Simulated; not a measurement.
Single-point calculation of CdHgS₂

System: CdHgS₂ (4 atoms in the cell).
Method: DFT PBE, scalar-relativistic, plane waves, PAW, no spin polarisation.

The structure was made by swapping elements on the sites of another compound; it need not be a known phase. It belongs to a series of runs on one base structure; here: band edges sought over the zone. Figures and captions count atoms from 1; the log counts them from 0 in places.

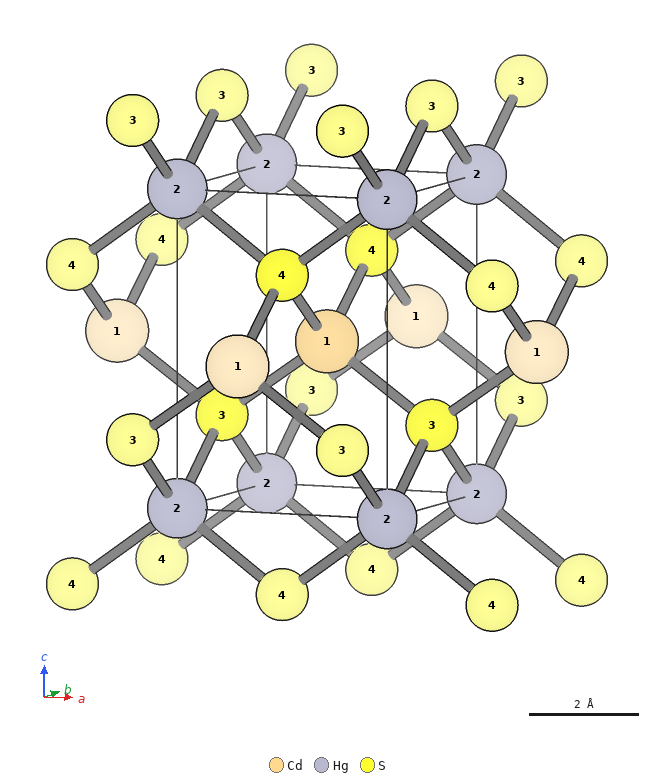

*The input geometry (ball-and-stick view of the cell of the calculation, seen slightly off an axis; neighbours outside the cell are drawn fainter; atoms are numbered from 1 in the order of the input).*

**The input**
```yaml
crystal:
  lattice:
    - [4.2152675591, 0.0, 0.0]
    - [0.0, 4.2152675591, 0.0]
    - [0.0, 0.0, 5.9439118897]
  atoms:
    - { symbol: Cd, position: [0.5, 0.5, 0.5] }
    - { symbol: Hg, position: [0.0, 0.0, 0.0] }
    - { symbol: S, position: [0.0, 0.5, 0.2536908451] }
    - { symbol: S, position: [0.5, 0.0, 0.7463091549] }
basis:
  ecutwfc: 420
kpoints:
  mp_grid: { grid: [8, 8, 6] }
  band_path: { path: [VBM, CBM], npoints: 2 }
hamiltonian:
  xc: pbe
scf:
  occupations: { method: gaussian, width: 0.01 }
output:
  forces: true
  stress: true
  eigenvalues: true
checkpoint:
  read: start.run
  write: ck
  compress: false
  write_wavefunctions: false
  write_every: 100000
```

Hardware: 1 thread of Intel Xeon (Granite Rapids), 192 GiB of memory available, shared host.

Launch command:
```bash
dft run input.yaml --threads 1 --pin off --max-ram 2560MiB --backend cpu --events-out ev --progress --plain --runs-dir out
```

**The program's output**
```
Engine: dft, x86_64-unknown-linux-gnu
Pseudopotentials: kind: paw
Pseudopotential: Cd, paw, valence charge 20, recommended cutoff 420 eV (normal), Cd.paw
Pseudopotential: Hg, paw, valence charge 20, recommended cutoff 420 eV (normal), Hg.paw
Pseudopotential: S, paw, valence charge 6, recommended cutoff 420 eV (normal), S.paw
Functional definition: PBE
  parameter kappa = 0.804
  parameter beta = 0.06672455060314922
  exchange = pbe_x(kappa = kappa, mu = beta*pi^2/3)
  correlation = pbe_c(beta = beta)
Crystal: 4 atoms, lattice volume = 105.614 Å³
Basis set: ecut = 420 eV, 2039 PW (Γ), exchange–correlation on 60×60×80 points (8 copies of the dense FFT grid, shifted against one another)
Bands: 32, of which v1, the nominal top of the filled ones, is band 26 counted from 1 (25 counted from 0)
Symmetry: 8 space group operations
Space group: P-4m2 (ITA 115), of the structure as read, at distance tolerance 4.7e-5 Å
k-points: 60 of 384 (time reversal used)
Non-local potential: Cd, projectors of the file, l = 0: 3, l = 1: 2, l = 2: 2, l = 3: 1
Non-local potential: Hg, projectors of the file, l = 0: 3, l = 1: 2, l = 2: 2, l = 3: 1
Non-local potential: S, projectors of the file, l = 0: 2, l = 1: 2, l = 2: 2
PAW form: soft (Blöchl's): semilocal exchange-correlation on the pseudo side does not see the compensation charge
PAW one-centre angular grid: Cd, 590 points (default); XC on 64 Gauss nodes
PAW one-centre angular grid: Hg, 590 points (default); XC on 64 Gauss nodes
PAW one-centre angular grid: S, 110 points (default); XC on 64 Gauss nodes
Initial density: read from a saved state, or passed on in memory by an earlier SCF of this step, an earlier step, the calling program or the single point that the run made first
Initial wavefunctions: pseudopotential atomic-orbital guess
Functional: x = pbe(κ = 0.804, μ = 0.2195149727645171), c = pbe(β = 0.06672455060314922)
iter 1 solved again at ethr=1.27e-7 eV; its pass at ethr=3.10e-3 eV (dr2=6.60e-5 eV) is discarded
SCF iter   1: F=—  HF=-23873.626282 eV  |F-HF|=—  |Δ(HF+E_count)|=         —  Δρ=2.83e-7  dr2=8.40e-11  ethr=1.27e-7  ⟨swp⟩=3.0  Hψ=13270  notcnv=0
eigensolver tolerance schedule: the retry pair's looser diagonalisation over-reported the residual by 785225.15 of it (diagonalisation noise at an unbounded share of the residual, at the tolerance the schedule requests for it); recorded, not acted on — ethr = c·dr2/N_el stays at c = 1.0e-1
preconditioner: auto → Resta (q_TF=auto, 2.424 Å⁻¹)  ε∞=4.9  [insulator: Δε(μ)=0.225 eV  Ē_g=10.961 eV  σ=0.010 eV  W_gap=1.00  n_scr=28 (ndim 8)  ℏωp=21.7 eV  f_vac=0.144  D(μ)=0.00/eV (n_scr^D=0)  ε∞_Penn≈4.9]
SCF iter   2: F=-23873.626282 eV  HF=-23873.626282 eV  |F-HF|=3.64e-11  |Δ(HF+E_count)|=   1.14e-9  Δρ=2.55e-7  dr2=8.00e-11  ethr=1.00e-12  ⟨swp⟩=5.0  Hψ=6832  notcnv=0
SCF 1 converged in 2 iterations: F = -23873.626282 eV  dr2 = 8.00e-11
  greatest PAW one-centre occupation: 1.000 electrons in one spin orbital (limit 2), on the Hg atom at site 1 (counted from 0), in its partial waves of l = 0
NSCF: frozen V_eff on 40 k-points
NSCF: frozen V_eff on 40 k-points
NSCF: frozen V_eff on 40 k-points
NSCF: frozen V_eff on 16 k-points
NSCF: frozen V_eff on 7 k-points
NSCF: frozen V_eff on 5 k-points
NSCF: frozen V_eff on 5 k-points
NSCF: frozen V_eff on 5 k-points
NSCF: frozen V_eff on 5 k-points
NSCF: frozen V_eff on 5 k-points
NSCF: frozen V_eff on 5 k-points
NSCF: frozen V_eff on 3 k-points
SCF converged after 2 iterations
Free energy (F): -23873.626282 eV
Harris-Foulkes:  -23873.626282 eV  (|F-HF|=3.64e-11)
Internal energy: -23873.626282 eV  (E = F + TS)
E sigma→0 (E₀):  -23873.626282 eV
Fermi energy:    6.892364 eV
--- Per-component energies (eV) ---
  E_band       = -1033.952089
  E_kinetic    = 1318.901170
  E_local      = -7610.185858  (includes V_loc(G=0)·N_el)
  E_nonlocal   = 163.953676
  E_hartree    = 3370.119039
  E_xc         = -589.609663
  E_vxc        = -656.405966  (∫ρ·V_xc dr)
  E_paw        = -15228.215151  (= ΣΔE_a)
  E_vpaw       = -990.454612  (= ΣTr[D̂ρ^β])
  E_aug_tail   = 0.000938  (compensation charges beyond the density's cutoff)
  E_ewald      = -5298.590434
  E_smearing   = -0.000000  (= −TS)
  E_closure    = 0.000000  (closes the sum)
  Σ components = -23873.626282   (vs F -23873.626282, Δ=0.00e0)
--- Forces (eV/Å), atoms counted from 1 ---
  atom   1  Cd    -0.00000000     0.00000000     0.00000000
  atom   2  Hg     0.00000000     0.00000000     0.00000000
  atom   3  S      0.00000000     0.00000000    -0.00072149
  atom   4  S      0.00000000     0.00000000     0.00072149
  max |Σ_I F_I| component: 5.03e-17 eV/Å
--- Stress (GPa, compression-positive) ---
        0.083197       0.000000      -0.000000
        0.000000       0.083197       0.000000
       -0.000000       0.000000       0.068460
  P = ⅓ Tr σ = 0.0783 GPa (0.783 kbar)
--- Band table (eV; the first three rows and the last of 60) ---
  k-point 0: bands = ["-106.9789", "-94.6789", "-55.7512", "-55.7499", "-55.7499", "-55.4557", "-55.4528", "-55.4528", "-5.6733", "-5.1058", "-0.8984", "-0.8984", "-0.7452", "-0.7335", "-0.5717", "0.5916", "0.5916", "0.7839", "0.9991", "1.1448", "2.5979", "4.8510", "4.8510", "6.7568", "6.7797", "6.7797", "7.0048", "10.3831", "10.5079", "13.0800", "13.0803", "13.0803"]
  k-point 1: bands = ["-106.9789", "-94.6789", "-55.7512", "-55.7499", "-55.7499", "-55.4557", "-55.4528", "-55.4528", "-5.6363", "-5.1431", "-0.8951", "-0.8951", "-0.7741", "-0.7185", "-0.5714", "0.5765", "0.5765", "0.7312", "0.9455", "1.1444", "2.8499", "4.9628", "4.9628", "5.9897", "6.6331", "6.6331", "7.8304", "10.4146", "10.5352", "12.7001", "13.2695", "13.2695"]
  k-point 2: bands = ["-106.9789", "-94.6789", "-55.7512", "-55.7499", "-55.7499", "-55.4557", "-55.4528", "-55.4528", "-5.5357", "-5.2447", "-0.8883", "-0.8883", "-0.8130", "-0.7083", "-0.5708", "0.5468", "0.5468", "0.6098", "0.9058", "1.1435", "3.4033", "5.2036", "5.2652", "5.2652", "6.2650", "6.2650", "8.7590", "10.2641", "10.7746", "11.9745", "13.7896", "13.7896"]
  k-point 59: bands = ["-106.9789", "-94.6789", "-55.7512", "-55.7501", "-55.7501", "-55.4557", "-55.4531", "-55.4531", "-5.1084", "-5.1084", "-0.7430", "-0.7416", "-0.5925", "-0.5292", "-0.5292", "0.7876", "0.8664", "0.9813", "1.3100", "1.3100", "2.2561", "2.8077", "4.5093", "4.5093", "4.6338", "4.7939", "10.6553", "11.7342", "12.1757", "12.1757", "13.6987", "13.6987"]
```

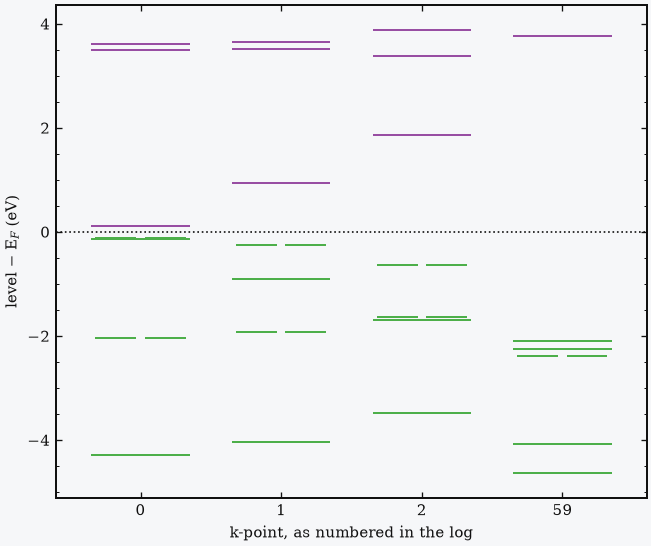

*Kohn–Sham levels near the Fermi level (dotted) at the few k-points that the log prints; levels within 0.02 eV of each other stand side by side.*

Among these points the highest filled and lowest empty levels are 0.23 eV apart, which is the gap on the mesh.

**Summary**

| quantity | value |
| --- | --- |
| outcome | converged |
| space group (tolerance 0.01 Å) | P-4m2 (115) |
| electrons treated | 52 |
| free energy | −23873.6263 eV |
| Fermi energy | 6.892 eV |
| gap on the k-point mesh | 0.23 eV |
| gap on the band path | 0.23 eV |
| pressure | 0.08 GPa |
| largest force (length of the vector) | 0.001 eV/Å |
| wall time | 15 s |
| peak memory | 0.49 GiB |

**Remarks**

Spin–orbit coupling is left out, which matters for Hg.
